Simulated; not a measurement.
## Run report: LaScSi, single-point calculation

The run: single-point calculation of LaScSi (I4/mmm, 6 atoms in the cell). Method and program: DFT PBE, scalar-relativistic, plane waves, PAW, spin-polarised.

The structure derives from a Materials Project entry. Figures and captions count atoms from 1; the log counts them from 0 in places.

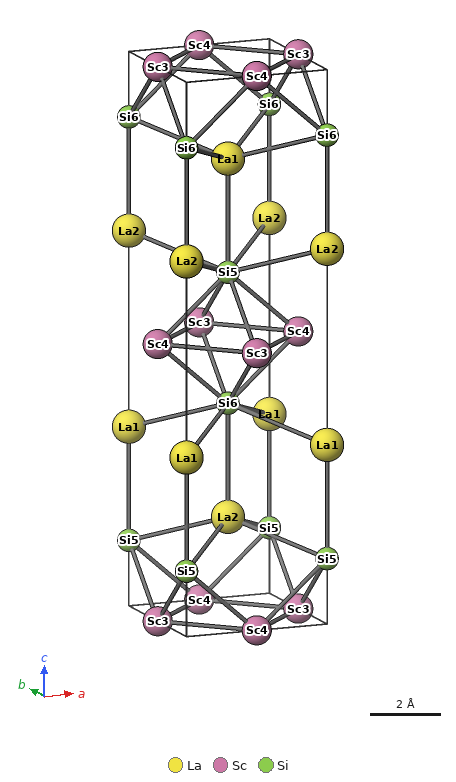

Fig. 1: The structure (ball-and-stick view of the cell 2 times as large as that of the calculation, set on its symmetry axes, seen slightly off an axis; atoms are numbered from 1 in the order of the input). An atom can appear more than once, as a periodic image.

## Key numbers

```tsv
quantity	value
outcome	converged
space group (tolerance 0.01 Å)	I4/mmm (139)
electrons treated	52
free energy	−18047.1440 eV
Fermi energy	10.004 eV
gap on the k-point mesh	none (metallic)
net moment of the cell	1.41 μB
integrated absolute moment	1.48 μB
pressure	−0.72 GPa
largest force (length of the vector)	0.105 eV/Å
hardware	2 threads of Arm Neoverse N1, 98 GiB of memory available, shared host
wall time	1.8 min (CPU time 3.5 min)
peak memory	0.74 GiB
```

## The input
```yaml
crystal:
  lattice:
    - [0.0, -4.3531646388, 0.0]
    - [4.3531646388, 0.0, 0.0]
    - [-2.1765823194, 2.1765823194, 8.142662212]
  atoms:
    - { symbol: La, position: [0.32311232, 0.32311232, 0.64622464], spin: 1.0 }
    - { symbol: La, position: [0.67688768, 0.67688768, 0.35377536], spin: 1.0 }
    - { symbol: Sc, position: [0.5, 0.0, 0.0] }
    - { symbol: Sc, position: [0.0, 0.5, 0.0] }
    - { symbol: Si, position: [0.11808904, 0.11808904, 0.23617808] }
    - { symbol: Si, position: [0.88191096, 0.88191096, 0.76382192] }
magnetization:
  spin_polarized: true
basis:
  ecutwfc: 420
  fft_grid_basis: typed
kpoints:
  mp_grid: { grid: [8, 8, 8] }
hamiltonian:
  xc: pbe
  pseudopotentials: { kind: paw }
scf:
  occupations: { method: gaussian, width: 0.05 }
output:
  forces: true
  stress: true
  eigenvalues: true
  bader: true
  write_density: true
  volumetric_format: npy
  populations: true
  elf: true
```

Run as:
```bash
dft run input.yaml --threads 2 --pin off --max-ram 4096MiB --backend cpu --events-out ev --progress --plain --runs-dir out
```

## Output
```
La: projections on atomic orbitals take those of the free atom [Kr 4d10] 4f0 5s2 5p6 5d1 6s2, of charge +0.00 (hamiltonian.pseudopotentials.projection_atoms); the dataset's partial waves leave at most 1.9e-5 of an orbital's norm unspanned inside its sphere
Engine: dft, aarch64-unknown-linux-gnu
Pseudopotentials: kind: paw
Pseudopotential: La, paw, valence charge 11, recommended cutoff 420 eV (normal), La.paw
Pseudopotential: Sc, paw, valence charge 11, recommended cutoff 420 eV (normal), Sc.paw
Pseudopotential: Si, paw, valence charge 4, recommended cutoff 420 eV (normal), Si.paw
Functional definition: PBE
  parameter kappa = 0.804
  parameter beta = 0.06672455060314922
  exchange = pbe_x(kappa = kappa, mu = beta*pi^2/3)
  correlation = pbe_c(beta = beta)
Crystal: 6 atoms, lattice volume = 154.304 Å³
Basis set: ecut = 420 eV, 3003 PW (Γ), exchange–correlation on 60×60×120 points (8 copies of the dense FFT grid, shifted against one another)
Bands: 33, of which v1, the nominal top of the filled ones, is band 26 counted from 1 (25 counted from 0)
Symmetry: 16 space group operations
Space group: I4/mmm (ITA 139), of the structure as read, at distance tolerance 5.4e-5 Å
Magnetic group: BNS 139.531 (UNI 1191), of the structure as read, at distance tolerance 5.4e-5 Å
k-points: 59 of 512
Non-local potential: La, projectors of the file, l = 0: 3, l = 1: 2, l = 2: 2, l = 3: 3
Non-local potential: Sc, projectors of the file, l = 0: 3, l = 1: 2, l = 2: 3, l = 3: 1
Non-local potential: Si, projectors of the file, l = 0: 2, l = 1: 2, l = 2: 2
PAW form: soft (Blöchl's): semilocal exchange-correlation on the pseudo side does not see the compensation charge
PAW one-centre angular grid: La, 590 points (default); XC on 64 Gauss nodes
PAW one-centre angular grid: Sc, 590 points (default); XC on 64 Gauss nodes
PAW one-centre angular grid: Si, 110 points (default); XC on 64 Gauss nodes
Initial density: superposition of atomic densities (chi_scale 0.1, normalization cell, long waves kept (reshape's long-wave potential 0.01 eV rms))
Starting moments: Σ|m| = 2 μB on 2 of 6 sites
Initial wavefunctions: pseudopotential atomic-orbital guess
Functional: x = pbe(κ = 0.804, μ = 0.2195149727645171), c = pbe(β = 0.06672455060314922)
SCF iter   1: F=—  HF=-18047.622315 eV  |F-HF|=—  |Δ(HF+E_count)|=         —  Δρ=1.81e-2 (↑1.81e-2 ↓1.14e-2)  dr2=5.22e0  dr2_m=1.13e-1  M=0.676 μB ∫|m|=0.741 μB  β_m=0.30  ethr=3.10e-3  ⟨swp⟩=7.2  Hψ=19628  notcnv=0
Mixer restart at iter 1: flushing history
preconditioner: auto → Kerker (q_TF=auto, 2.276 Å⁻¹)  [metal: Δε(μ)=0.013 eV  Ē_g=8.802 eV  σ=0.050 eV  W_gap=0.15  n_scr=32 (ndim 8)  ℏωp=16.9 eV  f_vac=0.000  D(μ)=8.15/eV (n_scr^D=80)]
spin=Collinear: Kerker preconditioning applied to the charge; magnetization (m = ρ↑ − ρ↓) channel mixes plain (no charge-response kernel on spin).
SCF iter   2: F=—  HF=-18047.334175 eV  |F-HF|=—  |Δ(HF+E_count)|=   2.88e-1  Δρ=1.24e-2 (↑1.24e-2 ↓9.01e-3)  dr2=2.23e0  dr2_m=5.17e-2  M=0.712 μB ∫|m|=0.772 μB  β_m=0.62  ethr=3.10e-3  ⟨swp⟩=2.9  Hψ=5495  notcnv=0  defer=198
SCF iter   3: F=—  HF=-18047.132553 eV  |F-HF|=—  |Δ(HF+E_count)|=   2.02e-1  Δρ=3.11e-3 (↑3.11e-3 ↓2.77e-3)  dr2=1.22e-1  dr2_m=9.64e-4  M=0.760 μB ∫|m|=0.795 μB  β_m=0.62  ethr=3.10e-3  ⟨swp⟩=3.5  Hψ=5916  notcnv=0  defer=201
SCF iter   4: F=—  HF=-18047.134483 eV  |F-HF|=—  |Δ(HF+E_count)|=   1.93e-3  Δρ=1.25e-3 (↑1.15e-3 ↓1.25e-3)  dr2=1.83e-2  dr2_m=3.97e-4  M=0.807 μB ∫|m|=0.837 μB  β_m=0.78  ethr=2.35e-4  ⟨swp⟩=3.7  Hψ=6079  notcnv=0  defer=197
SCF iter   5: F=—  HF=-18047.137206 eV  |F-HF|=—  |Δ(HF+E_count)|=   2.72e-3  Δρ=6.39e-4 (↑5.94e-4 ↓6.39e-4)  dr2=4.89e-3  dr2_m=2.91e-4  M=0.895 μB ∫|m|=0.922 μB  β_m=0.89  ethr=3.51e-5  ⟨swp⟩=2.9  Hψ=6039  notcnv=0  defer=197
SCF iter   6: F=—  HF=-18047.138908 eV  |F-HF|=—  |Δ(HF+E_count)|=   1.70e-3  Δρ=4.37e-4 (↑4.37e-4 ↓4.36e-4)  dr2=4.52e-4  dr2_m=2.38e-4  M=0.986 μB ∫|m|=1.015 μB  β_m=0.95  ethr=9.40e-6  ⟨swp⟩=2.0  Hψ=6312  notcnv=0  defer=196
SCF iter   7: F=—  HF=-18047.141992 eV  |F-HF|=—  |Δ(HF+E_count)|=   3.08e-3  Δρ=3.04e-4 (↑3.04e-4 ↓2.65e-4)  dr2=1.73e-4  dr2_m=1.06e-4  M=1.145 μB ∫|m|=1.185 μB  β_m=0.97  ethr=8.69e-7  ⟨swp⟩=3.0  Hψ=7987  notcnv=0  defer=196
SCF iter   8: F=—  HF=-18047.143749 eV  |F-HF|=—  |Δ(HF+E_count)|=   1.76e-3  Δρ=1.64e-4 (↑1.64e-4 ↓1.31e-4)  dr2=7.37e-5  dr2_m=2.26e-5  M=1.347 μB ∫|m|=1.406 μB  β_m=0.99  ethr=3.33e-7  ⟨swp⟩=3.1  Hψ=8500  notcnv=0  defer=196
SCF iter   9: F=—  HF=-18047.143924 eV  |F-HF|=—  |Δ(HF+E_count)|=   1.74e-4  Δρ=8.51e-5 (↑8.47e-5 ↓8.51e-5)  dr2=1.72e-4  dr2_m=3.58e-6  M=1.390 μB ∫|m|=1.454 μB  β_m=0.99  ethr=1.42e-7  ⟨swp⟩=2.4  Hψ=7153  notcnv=0  defer=196
SCF iter  10: F=—  HF=-18047.143942 eV  |F-HF|=—  |Δ(HF+E_count)|=   1.88e-5  Δρ=4.20e-5 (↑2.09e-5 ↓4.20e-5)  dr2=1.62e-5  dr2_m=1.06e-6  M=1.407 μB ∫|m|=1.472 μB  β_m=0.99  ethr=1.42e-7  ⟨swp⟩=2.0  Hψ=4973  notcnv=0  defer=196
SCF iter  11: F=—  HF=-18047.143950 eV  |F-HF|=—  |Δ(HF+E_count)|=   7.23e-6  Δρ=1.96e-5 (↑1.96e-5 ↓1.54e-5)  dr2=3.90e-7  dr2_m=3.96e-7  M=1.412 μB ∫|m|=1.477 μB  β_m=1.00  ethr=3.11e-8  ⟨swp⟩=2.0  Hψ=4945  notcnv=0  defer=196
SCF iter  12: F=—  HF=-18047.143952 eV  |F-HF|=—  |Δ(HF+E_count)|=   2.35e-6  Δρ=9.50e-6 (↑9.50e-6 ↓7.60e-6)  dr2=2.35e-7  dr2_m=8.00e-8  M=1.413 μB ∫|m|=1.479 μB  β_m=1.00  ethr=7.50e-10  ⟨swp⟩=3.1  Hψ=7877  notcnv=0  defer=196
SCF iter  13: F=—  HF=-18047.143953 eV  |F-HF|=—  |Δ(HF+E_count)|=   6.62e-7  Δρ=3.57e-6 (↑3.57e-6 ↓2.03e-6)  dr2=1.57e-7  dr2_m=4.60e-9  M=1.411 μB ∫|m|=1.476 μB  β_m=1.00  ethr=4.51e-10  ⟨swp⟩=3.0  Hψ=7452  notcnv=0  defer=196
SCF iter  14: F=—  HF=-18047.143953 eV  |F-HF|=—  |Δ(HF+E_count)|=   3.35e-8  Δρ=1.02e-6 (↑1.02e-6 ↓1.01e-6)  dr2=1.61e-8  dr2_m=9.94e-10  M=1.412 μB ∫|m|=1.477 μB  β_m=1.00  ethr=3.02e-10  ⟨swp⟩=2.5  Hψ=6381  notcnv=0  defer=196
SCF iter  15: F=-18047.143953 eV  HF=-18047.143953 eV  |F-HF|=3.13e-10  |Δ(HF+E_count)|=   2.84e-9  Δρ=2.80e-7 (↑2.08e-7 ↓2.80e-7)  dr2=1.65e-10  dr2_m=6.08e-11  M=1.412 μB ∫|m|=1.477 μB  ethr=3.09e-11  ⟨swp⟩=13.4  Hψ=22683  notcnv=0
SCF 1 converged in 15 iterations: F = -18047.143953 eV  dr2 = 1.65e-10
  greatest PAW one-centre occupation: 0.998 electrons in one spin orbital (limit 2), on the Sc atom at site 3 (counted from 0), in its partial waves of l = 0
```

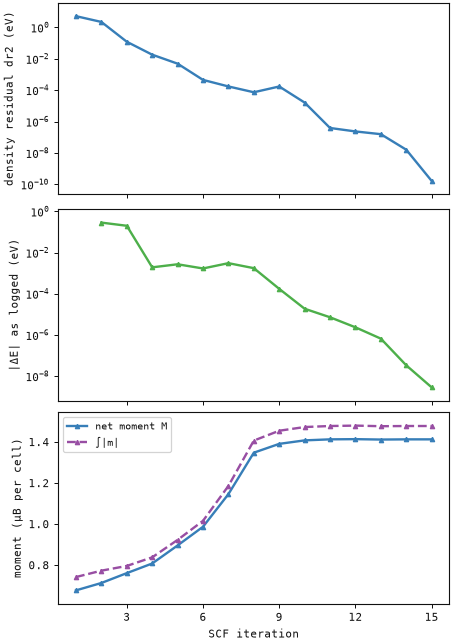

Fig. 2: Convergence of the self-consistent field: density residual dr2, size of the energy change and magnetic moment against the SCF iteration. The residual comes down, with one marked jump up, by a factor of about 2.5, at step 9. The net moment goes from 0.7 to 1.4 μB per cell.

```
SCF converged after 15 iterations
Magnetization: 1.4118 μB (26.7059 up, 25.2941 down)
Absolute magnetization: 1.4771 μB (∫|ρ↑−ρ↓|, with the PAW one-centre terms)
Spin contamination: 0.0246 ħ² per cell (⟨S²⟩ above its minimum at these occupations)
Per-site moments (μB) at R_I (Å): [(0.19028159141337364, 1.3297564761970113), (0.1902815914133736, 1.3297564761970113), (0.12500935919322378, 1.1980902330479468), (0.12500935919322398, 1.1980902330479468), (-0.01316227668668801, 1.1980902330479468), (-0.01316227668668803, 1.1980902330479468)]
Free energy (F): -18047.143953 eV
Harris-Foulkes:  -18047.143953 eV  (|F-HF|=3.13e-10)
Internal energy: -18047.135592 eV  (E = F + TS)
E sigma→0 (E₀):  -18047.139772 eV
Entropy (-TS):   -0.008361 eV (-1.393 meV/atom)
Fermi energy:    10.004074 eV
--- Per-component energies (eV) ---
  E_band       = -396.441490
  E_kinetic    = 984.335895
  E_local      = -2740.569369  (includes V_loc(G=0)·N_el)
  E_nonlocal   = 406.564095
  E_hartree    = 981.603975
  E_xc         = -597.855762
  E_vxc        = -647.080006  (∫ρ·V_xc dr)
  E_paw        = -13768.260015  (= ΣΔE_a)
  E_vpaw       = -362.900170  (= ΣTr[D̂ρ^β])
  E_aug_tail   = 0.000031  (compensation charges beyond the density's cutoff)
  E_ewald      = -3312.954441
  E_smearing   = -0.008361  (= −TS)
  E_closure    = 0.000000  (closes the sum)
  Σ components = -18047.143953   (vs F -18047.143953, Δ=0.00e0)
--- Forces (eV/Å), atoms counted from 1 ---
  atom   1  La    -0.00000000     0.00000000     0.10508499
  atom   2  La     0.00000000     0.00000000    -0.10508499
  atom   3  Sc    -0.00000000     0.00000000     0.00000000
  atom   4  Sc     0.00000000     0.00000000    -0.00000000
  atom   5  Si     0.00000000    -0.00000000    -0.03136980
  atom   6  Si    -0.00000000    -0.00000000     0.03136980
  max |Σ_I F_I| component: 6.94e-18 eV/Å
--- Stress (GPa, compression-positive) ---
       -0.621084       0.000000       0.000000
        0.000000      -0.621084      -0.000000
        0.000000      -0.000000      -0.907052
  P = ⅓ Tr σ = -0.7164 GPa (-7.164 kbar)
--- Band table (eV; the first three rows and the last of 118) ---
  k-point 0 ↑: bands = ["-39.6727", "-39.5925", "-22.6972", "-22.6106", "-18.4438", "-18.4438", "-18.2891", "-18.2003", "-18.1251", "-18.1251", "-6.6139", "-6.4365", "-6.4365", "-6.2911", "-6.1713", "-6.1713", "1.9432", "3.1580", "6.4146", "8.0590", "8.5501", "8.6427", "8.6427", "8.9209", "9.4405", "9.4405", "9.6670", "9.7243", "10.5730", "10.9964", "10.9964", "11.6480", "11.6937"]
  k-point 1 ↑: bands = ["-39.6727", "-39.5925", "-22.6973", "-22.6105", "-18.4438", "-18.4438", "-18.2891", "-18.2003", "-18.1251", "-18.1251", "-6.6117", "-6.4363", "-6.4363", "-6.2939", "-6.1716", "-6.1716", "1.9744", "3.1133", "6.4110", "7.9979", "8.6199", "8.6199", "8.6982", "8.8699", "9.4847", "9.4847", "9.6681", "9.8249", "10.5006", "11.0155", "11.0155", "11.6096", "11.6929"]
  k-point 2 ↑: bands = ["-39.6727", "-39.5925", "-22.6976", "-22.6103", "-18.4438", "-18.4438", "-18.2891", "-18.2003", "-18.1251", "-18.1251", "-6.6060", "-6.4357", "-6.4357", "-6.3008", "-6.1722", "-6.1722", "2.0604", "2.9958", "6.3865", "8.0058", "8.5719", "8.5719", "8.7744", "8.8903", "9.5879", "9.5879", "9.6710", "10.0601", "10.3669", "11.0682", "11.0682", "11.4936", "11.6079"]
  k-point 58 ↓: bands = ["-39.5284", "-39.5284", "-22.5279", "-22.5274", "-18.3830", "-18.3547", "-18.1715", "-18.1715", "-17.9750", "-17.9655", "-6.5364", "-6.5364", "-6.2453", "-6.2418", "-6.1771", "-6.1771", "3.1049", "3.1455", "7.2811", "7.2811", "8.0411", "8.4268", "8.6380", "8.6380", "9.7149", "10.1860", "10.4648", "10.4648", "10.7258", "10.7258", "11.7712", "11.7712", "11.9776"]
--- Löwdin populations: 6 sites ---
  site symbol       q [e]    m [muB]
     0     La     10.8480     0.5121
     1     La     10.8480     0.5121
     2     Sc     10.4027     0.1816
     3     Sc     10.4027     0.1816
     4     Si      4.6224    -0.0174
     5     Si      4.6224    -0.0174
  spilling = 0.004882 (of n_electrons = 52.000000)
--- Bader charges: 6 sites ---
  site symbol  charge [e]  shift [e]    m [muB]
     0     La      1.0998     0.0000     0.4048
     1     La      1.0998     0.0000     0.4048
     2     Sc      0.9418     0.0002     0.1736
     3     Sc      0.9418     0.0002     0.1736
     4     Si     -2.0416     0.0002     0.1275
     5     Si     -2.0416     0.0002     0.1275
  estimated error of the sums over rays = 5.5e-4 e
```

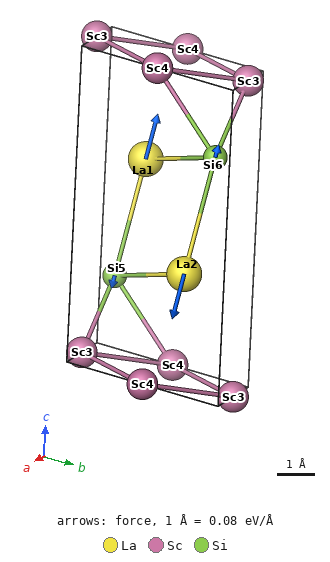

Fig. 3: Forces on the atoms as blue arrows (ball-and-stick view of the cell of the calculation, seen slightly off an axis; atoms are numbered from 1 in the order of the input). The largest act on La1, La2 (0.11 eV/Å). The geometry is not a stationary point of this energy.
